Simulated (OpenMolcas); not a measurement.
# Rh⁴⁺ among point charges: CASSCF and CASPT2 levels and susceptibility

Aim: the splitting of the states of Rh⁴⁺ in the field of 6 point charges, its lowest levels with spin-orbit coupling and its magnetic susceptibility.

The numbers are computed with OpenMolcas 26.06 (state-averaged CASSCF and CASPT2, spin-orbit coupling by RASSI with atomic mean-field integrals), except any that are marked as measured or tabulated.

### Step 1. Starting point

| Quantity | Value |
| --- | --- |
| Species | Rh⁴⁺ (rhodium, Z = 45, 41 electrons) |
| Basis | ANO-RCC-VDZP [6s5p3d1f], 43 functions |
| Scalar Hamiltonian | DKH2, point nucleus |
| Inactive shells | 1s 2s 2p 3s 3p 3d 4s 4p |
| Active space | 5 electrons in 5 orbitals (4d) |
| Some configurations of this space | 4d5 |
| Orbitals | optimised for each spin and parity, averaged over all roots |

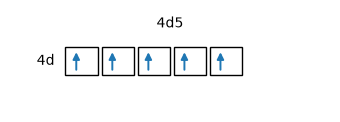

Outer shells as boxes.

The ion sits among 6 point charges of -1 e arranged as an octahedron (Oh), 2.23 Å from the ion.

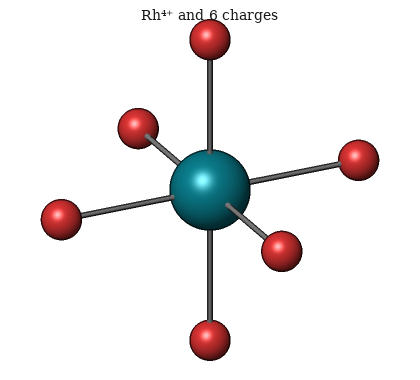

The ion and the point charges (red).

Each step is its own input file, run in one work folder so that later steps find the files of earlier ones. Labels, J, g values, rates, χT and fits are worked out afterwards by a script from the matrices that RASSI stores. The input lists half of the charges; inversion (Group=XYZ) makes the rest.

### Step 2. GATEWAY and SEWARD: basis and integrals

Input file a.inp:

```
&GATEWAY
Coord
1

Rh 0.0 0.0 0.0
Basis=ANO-RCC-VDZP
Group=XYZ
NoMove
AngMom=0.0 0.0 0.0
AMFI
XField
3 Angstrom 0
2.230000 0.000000 0.000000 -1.000000
0.000000 2.230000 0.000000 -1.000000
0.000000 0.000000 2.230000 -1.000000
&SEWARD
```

On the command line:

```bash
OMP_NUM_THREADS=1 MOLCAS_MEM=1689 MOLCAS_PROJECT=a pymolcas a.inp > a.log
```

Output:

```text
Basis set label: RH.ANO-RCC...6S5P3D1F.

      Electronic valence basis set:
      ------------------
      Associated Effective Charge  45.000000 au
      Associated Actual Charge     45.000000 au
      Nuclear Model: Point charge

      Shell  nPrim  nBasis  Cartesian Spherical Contaminant
         s      21       6        X
         p      18       5        X
         d      13       3                 X
         f       6       1                 X
                  Relativistic Douglas-Kroll-Hess integrals:
                    - DKH order of Hamiltonian: 2
                    - DKH order of Properties : 0
                  Atomic mean-field integrals
```

### Step 3. CASSCF: sextets of even parity, 1 root

Input file a.inp:

```
&RASSCF
FileOrb=start.orb
Symmetry=1
Spin=6
nActEl=5 0 0
Inactive=9 9
Ras2=5 0
CIRoot=1 1 1
SDav=1
CIMx=300
Iter=120 100
PrWF=0.3
OrbListing=Nothing
MaxOrb=0
>>> COPY $Project.JobIph JOB001
```

start.orb holds the contracted functions of the basis, ordered by shell, or the orbitals of the step before.

Output:

```text
Wave function specifications:
      -----------------------------

      Number of closed shell electrons          36
      Number of electrons in active shells       5
      Max number of holes in RAS1 space          0
      Max nr of electrons in RAS3 space          0
      Number of inactive orbitals               18
      Number of active orbitals                  5
      Number of secondary orbitals              20
      Spin quantum number                      2.5
      State symmetry                             1
Orbital specifications:
      -----------------------

      Symmetry species                           1   2
                                                ag  au
      Frozen orbitals                            0   0
      Inactive orbitals                          9   9
      Active orbitals                            5   0
      RAS1 orbitals                              0   0
      RAS2 orbitals                              5   0
      RAS3 orbitals                              0   0
      Secondary orbitals                         7  13
      Deleted orbitals                           0   0
      Number of basis functions                 21  22
      Number of CSFs                             1
      Number of root(s) required                 1
      Iter CI   SX   CI       RASSCF       Energy    max ROT     max BLB   max BLB  Level Ln srch  Step   QN
          iter iter root      energy       change     param      element    value   shift minimum  type update
 Nr of preliminary CI iterations:   1
      Total energies have been shifted. Add                -4000.00 au
        1   1    6    1  -782.12505209    0.00E+00   2.16E-01*  12  19 1  4.60E-01*  0.00   0.00    SX    NO
        2   1    5    1  -782.64422161   -5.19E-01* -1.86E-02    8  14 2  1.67E-01*  0.00   0.00    SX    NO
        3   1    5    1  -782.65672448   -1.25E-02*  1.04E-02    6  15 2  1.54E-02*  0.00   0.00    SX    NO
        4   1    4    1  -782.65734426   -6.20E-04*  3.21E-03    8  14 2  9.67E-03*  0.00   0.00    SX    NO
        5   1    4    1  -782.65742181   -7.76E-05*  9.60E-04    9  15 2 -3.09E-03*  0.00   0.73    QN   YES
        6   1    3    1  -782.65743490   -1.31E-05*  1.55E-05    8  14 2  2.96E-05   0.00   1.01    QN   YES
        7   1    3    1  -782.65743490   -3.18E-09   1.21E-06    7  13 2  5.58E-06   0.00   1.10    QN   YES
      Convergence after  7 iterations
        8   1    3    1  -782.65743490   -3.73E-11   1.21E-06    9  12 2 -9.78E-08   0.00   1.10    QN   YES
      Natural orbitals and occupation numbers for root  1
      sym 1:   1.000000   1.000000   1.000000   1.000000   1.000000
::    RASSCF root number  1 Total energy:  -4782.65743490
```

### Step 4. Reference wave functions, quartets of even parity, 24 roots

Input file a.inp:

```
&RASSCF
FileOrb=start.orb
Symmetry=1
Spin=4
nActEl=5 0 0
Inactive=9 9
Ras2=5 0
CIRoot=24 24 1
SDav=24
CIMx=300
Iter=120 100
PrWF=0.3
OrbListing=Nothing
MaxOrb=0
>>> COPY $Project.JobIph JOB002
```

On the command line:

```bash
OMP_NUM_THREADS=1 MOLCAS_MEM=1689 MOLCAS_PROJECT=a pymolcas a.inp > a.log
```

Output, cut to the lines that bear on the results:

```text
[...]
      Number of active orbitals                  5
[...]
      Spin quantum number                      1.5
[...]
      Active orbitals                            5   0
[...]
      Number of CSFs                            24
      Number of root(s) required                24
[...]
      Convergence after  7 iterations
[...]
      Natural orbitals and occupation numbers for root  1
      sym 1:   1.097264   0.898405   0.520748   1.471695   1.011889
      Natural orbitals and occupation numbers for root  2
      sym 1:   1.453679   1.006871   0.877754   1.120765   0.540931
      Natural orbitals and occupation numbers for root  3
      sym 1:   1.503857   1.009793   0.927638   1.066655   0.492057
::    RASSCF root number  1 Total energy:  -4782.52193190
::    RASSCF root number  2 Total energy:  -4782.52193190
::    RASSCF root number  3 Total energy:  -4782.52193190
[...]
::    RASSCF root number 21 Total energy:  -4782.42629843
::    RASSCF root number 22 Total energy:  -4782.42603767
::    RASSCF root number 23 Total energy:  -4782.42603767
::    RASSCF root number 24 Total energy:  -4782.42603767
```

### Step 5. CASSCF: doublets of even parity, 75 roots

Input file a.inp:

```
&RASSCF
FileOrb=start.orb
Symmetry=1
Spin=2
nActEl=5 0 0
Inactive=9 9
Ras2=5 0
CIRoot=75 75 1
SDav=75
CIMx=300
Iter=120 100
PrWF=0.3
OrbListing=Nothing
MaxOrb=0
>>> COPY $Project.JobIph JOB003
```

On the command line:

```bash
OMP_NUM_THREADS=1 MOLCAS_MEM=1689 MOLCAS_PROJECT=a pymolcas a.inp > a.log
```

Output, cut to the lines that bear on the results:

```text
[...]
      Number of active orbitals                  5
[...]
      Spin quantum number                      0.5
[...]
      Active orbitals                            5   0
[...]
      Number of CSFs                            75
      Number of root(s) required                75
[...]
      Convergence after  7 iterations
[...]
      Natural orbitals and occupation numbers for root  1
      sym 1:   1.371661   1.377751   0.631628   1.048747   0.570213
      Natural orbitals and occupation numbers for root  2
      sym 1:   1.363288   1.060153   0.639623   1.368731   0.568205
      Natural orbitals and occupation numbers for root  3
      sym 1:   1.059022   1.363495   0.568470   1.370292   0.638721
::    RASSCF root number  1 Total energy:  -4782.46266572
::    RASSCF root number  2 Total energy:  -4782.46266572
::    RASSCF root number  3 Total energy:  -4782.46266572
[...]
::    RASSCF root number 27 Total energy:  -4782.41478077
::    RASSCF root number 28 Total energy:  -4782.41478077
::    RASSCF root number 29 Total energy:  -4782.41405038
::    RASSCF root number 30 Total energy:  -4782.41405038
```

### Step 6. RASSI: spin-orbit coupling between the states

Input file a.inp:

```
&RASSI
NrOfJobIphs=3 1 24 75
1
1 2 3 4 5 6 7 8 9 10 11 12 13 14 15 16 17 18 19 20 21 22 23 24
1 2 3 4 5 6 7 8 9 10 11 12 13 14 15 16 17 18 19 20 21 22 23 24 25 26 27
28 29 30 31 32 33 34 35 36 37 38 39 40 41 42 43 44 45 46 47 48 49 50 51
52 53 54 55 56 57 58 59 60 61 62 63 64 65 66 67 68 69 70 71 72 73 74 75
IphNames
JOB001
JOB002
JOB003
EJob
SpinOrbit
DIPRint=1.0
SOCoupling=1000.0
Subsets=2
Property=9
'ANGMOM' 1 'ANGMOM' 2 'ANGMOM' 3 'MLTPL  1' 1 'MLTPL  1' 2 'MLTPL  1' 3
'AMFI' 1 'AMFI' 2 'AMFI' 3
SOProperty=3
'ANGMOM' 1 'ANGMOM' 2 'ANGMOM' 3
```

Output, cut to the lines that bear on the results:

```text
SPIN-FREE ENERGIES:
  (Shifted by EMIN (a.u.) =      -4782.6574349039)
 SF State       Relative EMIN(au)   Rel lowest level(eV)    D:o, cm**(-1)      L_eff
     1             0.0000000000        0.0000000000              0.0000         0.0
     2             0.1355029996        3.6872244608          29739.4709         3.8
     3             0.1355029996        3.6872244608          29739.4709         3.8
     4             0.1355029996        3.6872244608          29739.4709         3.8
     5             0.1378134391        3.7500947221          30246.5538         4.0
     6             0.1378134391        3.7500947221          30246.5538         4.0
     7             0.1378134391        3.7500947221          30246.5538         4.0
     8             0.1384220049        3.7666546406          30380.1185         4.0
     9             0.1384220049        3.7666546406          30380.1185         4.0
    10             0.1385793630        3.7709365727          30414.6546         4.0
[...]
Eigenvalues of complex Hamiltonian:
   -----------------------------------
  (Shifted by EMIN (a.u.) =      -4782.6574349039)
 SO State       Relative EMIN(au)   Rel lowest level(eV)    D:o, cm**(-1)     J-value
     1            -0.0017189963        0.0000000000              0.0000         2.0
     2            -0.0017189963        0.0000000000              0.0000         2.0
     3            -0.0017185629        0.0000117929              0.0951         1.6
     4            -0.0017185629        0.0000117929              0.0951         2.3
     5            -0.0017185629        0.0000117929              0.0951         1.9
     6            -0.0017185629        0.0000117929              0.0951         2.0
     7             0.1315096259        3.6253354971          29240.3027         2.7
     8             0.1315096259        3.6253354971          29240.3027         2.7
     9             0.1329703397        3.6650835442          29560.8924         2.4
    10             0.1329703397        3.6650835442          29560.8924         2.8
    11             0.1329703397        3.6650835442          29560.8924         2.7
[...]
```

Time for these steps: 22 s (1 thread of Arm Neoverse V2, shared host).

States without spin-orbit coupling:

| state | degeneracy | E (cm-1) | free-ion L (%) |
| --- | --- | --- | --- |
| 6A1 | 1 | 0 | S (100) |
| 4T1 | 3 | 29739 | G (90) |
| 4T2 | 3 | 30247 | G (100) |
| 4E | 2 | 30380 | G (100) |
| 4A1 | 1 | 30415 | G (100) |
| 4T1 | 3 | 36088 | P (90) |
| 4T2 | 3 | 37150 | D (99) |
| 4E | 2 | 37419 | D (100) |
| 2T2 | 3 | 42747 | I (91) |
| 2A2 | 1 | 43042 | I (94) |
| 2T1 | 3 | 43163 | I (96) |
| 2T2 | 3 | 43276 | I (97) |
| 2E | 2 | 43395 | I (99) |
| 2A1 | 1 | 43576 | I (100) |
| 2T2 | 3 | 48079 | D (64) |
| 2E | 2 | 49143 | D (92) |
| 4T1 | 3 | 50362 | F (100) |
| 2T1 | 3 | 50441 | F (91) |
| 4A2 | 1 | 50729 | F (100) |
| 4T2 | 3 | 50786 | F (98) |
| 2A2 | 1 | 50908 | F (94) |
| 2T2 | 3 | 51300 | F (54) |
| 2T1 | 3 | 53256 | H (85) |
| 2E | 2 | 53417 | H (60) |

With spin-orbit coupling:

```csv
E (cm-1),Degeneracy,Label,2S+1,g
0.0,2,Γ7,6,3.33 3.33 3.33
0.1,4,Γ8,6,
29240,2,Γ7,4,2.12 2.12 2.12
29561,4,Γ8,4,
29638,4,Γ8,4,
29852,2,Γ7,4,1.99 1.99 1.99
29898,2,Γ6,4,1.79 1.79 1.79
30135,4,Γ8,4,
30303,4,Γ8,4,
30321,2,Γ6,4,4.45 4.45 4.45
30339,2,Γ7,4,2.57 2.57 2.57
30378,4,Γ8,4,
30492,2,Γ6,4,0.04 0.04 0.04
30531,4,Γ8,4,
33976,4,Γ8,4,
34245,2,Γ7,4,2.45 2.45 2.45
34670,4,Γ8,4,
35594,2,Γ6,4,2.00 2.00 2.00
36847,2,Γ6,4,3.13 3.13 3.13
37084,4,Γ8,4,
37400,2,Γ7,4,4.13 4.13 4.13
38355,2,Γ6,4,0.50 0.50 0.50
38713,4,Γ8,4,
39026,2,Γ7,4,2.27 2.27 2.27
```

The table of states holds 24 of 43 computed; the rest, higher up, is left out. Principal g values are given for doublets only; a zero marks a field direction without first-order Zeeman splitting.

Powder χT (cm³ K/mol): 4.37 at 2 K, 4.37 at 5 K, 4.37 at 10 K, 4.37 at 20 K, 4.37 at 50 K, 4.37 at 100 K, 4.37 at 150 K, 4.37 at 200 K, 4.37 at 250 K, 4.37 at 300 K.

A ligand-field fit to the states below 45000 cm-1 gives 10Dq = 2082 cm-1, B = 1002 cm-1 and C = 4060 cm-1 (C/B = 4.05), with a deviation of 33 cm-1.

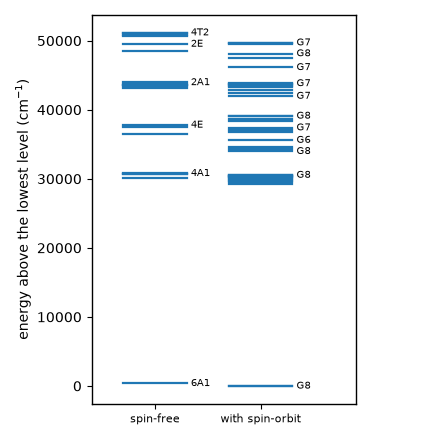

The states in the field without (left) and with (right) spin-orbit coupling.

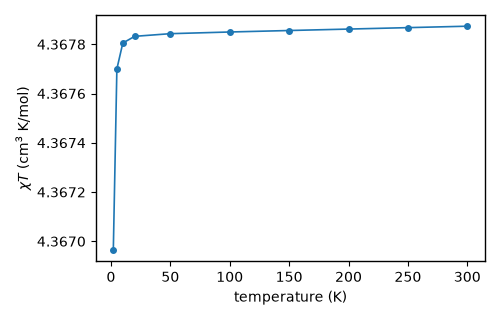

χT against temperature.

Orbitals of the lowest block (energies include the constant potential of the surroundings):

```csv
shell,space,energy (hartree),mean occupation,⟨r²⟩ (bohr²)
1s,inactive,-857.9688,2.000,0.00140
2s,inactive,-127.8721,2.000,0.0236
2p,inactive,-114.4794,6.000,0.0187
3s,inactive,-24.5911,2.000,0.173
3p,inactive,-20.0606,6.000,0.175
3d,inactive,-12.7945,10.000,0.163
4s,inactive,-4.2040,2.000,1.08
4p,inactive,-2.7933,6.000,1.28
4d,RAS2,,5.000,1.98
```

[end of part 1 of 2]
